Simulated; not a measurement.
## Second-order optical response of MgTe

How strongly does MgTe double the frequency of light?

Method: DFT, PBE, plane-wave PAW, default files, scalar-relativistic, independent-particle optical response without local fields.

## (1) Starting point

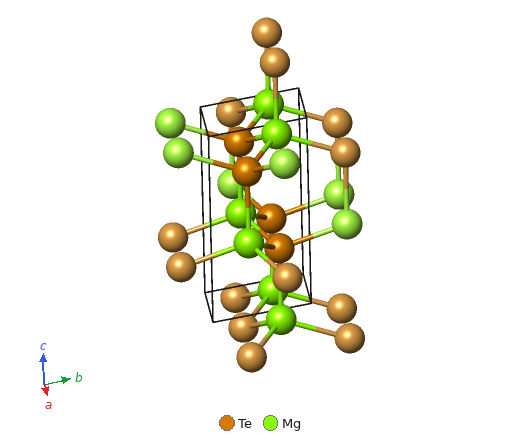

Start, viewed slightly off an axis; tellurium orange, magnesium green. 2×1×1 cells are drawn. Some periodic images of atoms are drawn too.

## (2) Ground state and bands

The self-consistent density comes first; it also tells whether there is a gap, which decides the occupations and the need for a Drude term.

This step: DFT, PBE, plane-wave PAW, default files, scalar-relativistic, ground state.

input.yaml

```yaml
crystal:
  lattice:
    - [4.52, 0.0, 0.0]
    - [-2.26, 3.9144348251, 0.0]
    - [0.0, 0.0, 7.33]
  atoms:
    - { symbol: Te, position: [0.6666666667, 0.3333333333, 0.885] }
    - { symbol: Te, position: [0.3333333333, 0.6666666667, 0.385] }
    - { symbol: Mg, position: [0.6666666667, 0.3333333333, 0.5] }
    - { symbol: Mg, position: [0.3333333333, 0.6666666667, 0.0] }
kpoints:
  mp_grid: { grid: [6, 6, 3] }
  band_path:
    path:
      - [[0.0, 0.0, 0.0], [0.5, 0.0, 0.0], [0.33333333, 0.33333333, 0.0], [0.0, 0.0, 0.0], [0.0, 0.0, 0.5], [0.5, 0.0, 0.5], [0.33333333, 0.33333333, 0.5], [0.0, 0.0, 0.5]]
      - [[0.5, 0.0, 0.5], [0.5, 0.0, 0.0]]
      - [[0.33333333, 0.33333333, 0.0], [0.33333333, 0.33333333, 0.5]]
    npoints: 6
scf:
  occupations: { method: fermi_dirac, width: 0.05 }
  n_extra_bands: 8
hamiltonian:
  xc: pbe
  pseudopotentials: { kind: paw }
output:
  forces: true
  stress: true
  populations: true
  write_bands: true
  write_density: true
  write_potential: true
  elf: true
  volumetric_format: npy
```

Started as:

```console
$ dft run input.yaml --threads 4 --pin off --max-ram 8192MiB --backend cpu --events-out ev --progress --plain --runs-dir out
```

Numbers of over 12 decimals in the logs are rounded to 6 here.

Output:

```text
[...]
Crystal: 4 atoms, lattice volume = 129.691 Å³
Basis set: ecut = 420 eV, 2539 PW (Γ), exchange–correlation on 64×64×100 points (8 copies of the dense FFT grid, shifted against one another)
Bands: 34, of which v1, the nominal top of the filled ones, is band 26 counted from 1 (25 counted from 0)
[...]
Space group: P63mc (ITA 186), of the structure as read, at distance tolerance 5.1e-5 Å
k-points: 14 of 108 (time reversal used)
[...]
preconditioner: auto → Resta (q_TF=auto, 2.343 Å⁻¹)  ε∞=3.0  [insulator: Δε(μ)=2.552 eV  Ē_g=9.287 eV  σ=0.050 eV  W_gap=1.00  n_scr=22 (ndim 8)  ℏωp=13.0 eV  f_vac=0.097  D(μ)=0.00/eV (n_scr^D=0)  ε∞_Penn≈3.0]
[...]
SCF 1 converged in 6 iterations: F = -17810.976780 eV  dr2 = 2.22e-8
[...]
SCF converged after 6 iterations
Free energy (F): -17810.976780 eV
[...]
Fermi energy:    6.110065 eV
[...]
```

It took 4.8 s on 4 threads of AMD EPYC 7R43, shared host; peak memory 0.53 GiB.

This step gave:

```
free energy                  : -17810.9768 eV
Fermi energy                 : 6.110 eV
gap by band count            : 2.561 eV
electrons                    : 52
symmetry operations          : 12
pressure                     : 2.414 GPa
gap on the k-mesh            : 2.561 eV
volume                       : 129.7 Å³
gap on the path              : 2.561 eV
least direct gap on the path : 2.561 eV
```

There is a gap, 2.56 eV on the path. The cell is left with a pressure of 2.4 GPa and forces up to 0.23 eV/Å, as it stands unrelaxed at this level.

## (3) Spectrum

With the density converged, the vertical transitions are summed over the zone.

This step: DFT, PBE, plane-wave PAW, default files, scalar-relativistic, independent-particle optical response without local fields.

input.yaml, the sections that differ from step 2:

```yaml
kpoints:
  mp_grid: { grid: [6, 6, 3] }
scf:
  occupations: { method: fixed }
output:
  optics:
    e_range: [0, 22]
    de: 0.05
    sigma: 0.1
    nscf_kmesh: { grid: [9, 9, 5] }
    bands: { spectra_wanted_up_to: 22 }
# crystal, hamiltonian: as in step 2
```

Output:

```text
[...]
Crystal: 4 atoms, lattice volume = 129.691 Å³
Basis set: ecut = 420 eV, 2539 PW (Γ)
Bands: 32, of which v1, the nominal top of the filled ones, is band 26 counted from 1 (25 counted from 0)
Symmetry: 12 space group operations
[...]
k-points: 14 of 108 (time reversal used)
[...]
SCF iter   1: F=—  HF=-17810.979434 eV  |F-HF|=—  |Δ(HF+E_count)|=         —  Δρ=7.68e-4  dr2=1.44e-3  ethr=1.77e-3  ⟨swp⟩=5.0  Hψ=1768  notcnv=0  defer=51
[...]
SCF iter  10: F=-17810.976778 eV  HF=-17810.976778 eV  |F-HF|=7.28e-12  |Δ(HF+E_count)|=  5.46e-11  Δρ=2.61e-8  dr2=1.52e-12  ethr=1.00e-12  ⟨swp⟩=10.4  Hψ=2157  notcnv=0
SCF 1 converged in 10 iterations: F = -17810.976778 eV  dr2 = 1.52e-12
[...]
NSCF: frozen V_eff on 36 k-points
[...]
output.optics: what the bands over the 93 summed would add to eps1, eps2 and the energy-loss function is held between a lower and an upper bound (5 Lanczos steps). eps1, eps2 and their loss function (loss_summed_bands) are given on every row as the summed bands alone make them. Along an axis, on a row where the two bounds hold the loss function to about 1 % of the greater of itself and 0.5 % of |1/eps|, its cell (loss_completed) is given, with the completed eps1 and eps2 that it is formed of (a cell that is left empty reads nan in the table and null in the record). The two bounds hold it so along every axis on all 441 rows up to 22.000 eV. [rest of the remark cut]
SCF converged after 10 iterations
Free energy (F): -17810.976778 eV
[...]
Internal energy: -17810.976778 eV  (E = F + TS)
E sigma→0 (E₀):  -17810.976778 eV
Fermi energy:    4.819026 eV
[...]
--- Band table (eV; the first three rows and the last of 14) ---
  k-point 0: bands = [... 22 lower, 4.1667, 4.6677, 4.6677, 4.8190, 7.3804, 7.7336, 10.0365, 10.0365, ... 2 higher]
  k-point 1: bands = [... 22 lower, 4.2821, 4.2821, 4.5317, 4.5317, 8.0156, 8.2943, 10.1087, 10.1087, ... 2 higher]
  k-point 2: bands = [... 22 lower, 3.7198, 3.9259, 4.5608, 4.6789, 8.2885, 8.4615, 9.7913, 10.3419, ... 2 higher]
  k-point 13: bands = [... 22 lower, 2.4286, 2.9229, 3.9294, 3.9294, 9.0320, 9.0320, 9.1182, 10.6445, ... 2 higher]
```

It took 92 s on 4 threads; peak memory 1.6 GiB.

In the SCF lines HF is the Harris–Foulkes energy and dr2 the Hartree energy of the density residual, in eV; the loop may stop once dr2 is under the threshold and the program's other checks hold. Hψ counts applications of the Hamiltonian.

Numbers from this step:

* electronic dielectric constant ε∞, mean over x, y and z (by symmetry where fewer were run): 6.075
* absorption onset, first axis (α over 10⁴ cm⁻¹, or the direct gap if that lies higher): 2.743 eV
* main peak of Im epsilon, first axis: 4.566 eV
* centre of weight of the strongest loss peak in the window: 14.13 eV
* photocurrent from vertical transitions in a film 500 nm thick on a perfect mirror (two passes), AM1.5G, no front reflection, all carriers collected: 3.777 mA/cm²
* least direct gap on the mesh: 2.561 eV
* bands summed: 93
* spectra valid up to: 31.35 eV
* program's estimate of the k-sum error in Im epsilon: 0.07 %
* electrons in the f-sum: 31.55

The Im ε has structure finer than the step of the table below, so its rows give means over 2 eV, whole bins alone (the curve runs from 0 to 22 eV). Peaks (eV: height): E ∥ x or y 4.5: 21.4; E ∥ z 4.5: 19.0, 5.2: 13.2.

Table of Im ε by photon energy; means over each step:

```csv
photon energy (eV),E ∥ x or y,E ∥ z
2,0.0664,0.138
4,8.11,8.23
6,8.55,8.57
8,2.81,2.73
10,0.896,0.930
12,0.453,0.467
14,0.375,0.341
16,0.256,0.264
18,0.159,0.168
20,0.107,0.0980
```

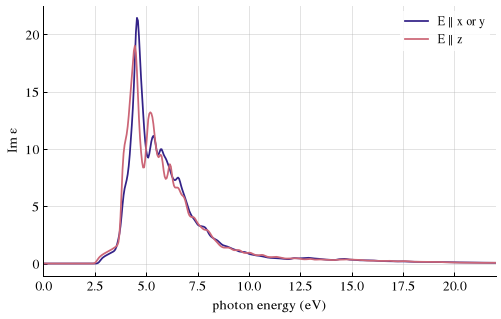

Im ε, plotted against photon energy.

## (4) Second-order susceptibility

The static χ(2) follows from first-order wave functions by the 2n+1 theorem, local fields included.

This step: DFT, PBE, plane-wave PAW, default files, scalar-relativistic, static second-order response by perturbation theory.

Edit input.yaml of step 3 so:

```diff
@@ -17,8 +17,3 @@
   pseudopotentials: { kind: paw }
-output:
-  optics:
-    e_range: [0, 22]
-    de: 0.05
-    sigma: 0.1
-    nscf_kmesh: { grid: [9, 9, 5] }
-    bands: { spectra_wanted_up_to: 22 }
+dielectric:
+  raman: true
```

Output:

```text
[...]
Crystal: 4 atoms, lattice volume = 129.691 Å³
Basis set: ecut = 420 eV, 2539 PW (Γ), exchange–correlation on 64×64×100 points (8 copies of the dense FFT grid, shifted against one another)
Bands: 32, of which v1, the nominal top of the filled ones, is band 26 counted from 1 (25 counted from 0)
[...]
k-points: 34 of 108 (irreducible under 2 space group operations, time reversal used)
[...]
SCF 1 converged in 9 iterations: F = -17810.976780 eV  dr2 = 2.31e-11
[...]
DFPT response loops at Γ: preconditioner auto → Resta (q_TF=auto, 2.343 Å⁻¹)  ε∞=4.8 (no band partly filled); β = 1.00, the filter's whole step (`scf.mixing.beta` (0.50) is not read by the response loops at its default; to damp them type it under 1.00, their step now; it binds the ground state too); Broyden in place of MSR1
[...]
Bands: 27, of which v1, the nominal top of the filled ones, is band 26 counted from 1 (25 counted from 0)
k-points: 90
[...]
SCF 1 converged in 6 iterations: F = -17810.966998 eV  dr2 = 4.72e-11
[...]
SCF converged after 9 iterations
Free energy (F): -17810.976780 eV
[...]
Fermi energy:    4.819068 eV
[...]
ε∞ (high-frequency dielectric tensor):
[...]
solved inside a basis spanned on kpoints, on 10×10×6 k-points transformed towards the longest dipole: ε∞ is read to err by 2.1e-2, Z* by 2.1e-2 e (field_mesh: kpoints solves on kpoints); Z* is corrected for what the basis lacks
[...]
```

Elapsed: 6.6 min, on 4 threads; peak memory 2.2 GiB; 25 min of CPU time.

Read-outs, printed or worked out from the files:

```
largest chi(2) component at low energy : 24.14 pm/V
```

Static second-order susceptibility; symmetry ties some of these components together. Chi2, by row:

```csv
component,χ(2) (pm/V),d (pm/V)
xxz,-12.5,-6.25
yyz,-12.5,-6.25
zzz,24.14,12.07
```

## (5) Outcome

| Quantity | Value |
| --- | --- |
| gap on the path | 2.56 eV |
| least direct gap on the path | 2.56 eV |
| electronic dielectric constant ε∞, mean over x, y and z (by symmetry where fewer were run) (independent particles) | 6.08 |
| absorption onset, first axis (α over 10⁴ cm⁻¹, or the direct gap if that lies higher) | 2.74 eV |
| main peak of Im epsilon, first axis | 4.57 eV |
| centre of weight of the strongest loss peak in the window, first axis | 14.1 eV |
| photocurrent from vertical transitions in a film 500 nm thick on a perfect mirror (two passes), AM1.5G, no front reflection, all carriers collected | 3.78 mA/cm² |
| largest chi(2) component at low energy (second-order susceptibility) | 24.1 pm/V |

In words: The largest component at low energy is 24.1 pm/V. In the base spectrum excitons and phonon-assisted transitions are missing, and so are local fields; PBE gaps are as a rule too small, which pulls the onset down and ε∞ up. In the base run ε includes the program's bounded estimate of what the bands above those summed add. Spin-orbit coupling is left out although heavy atoms are present.

[Logs are printed without paths, hosts, clocks, repeated set-up lines and the standing remarks that a program may print on its own settings, such as how far it seeks lower states.]

[Hosts, paths, dates, database ids (printed as entryN), source tags and the programs' standing remarks are cut or masked in the printed files.]
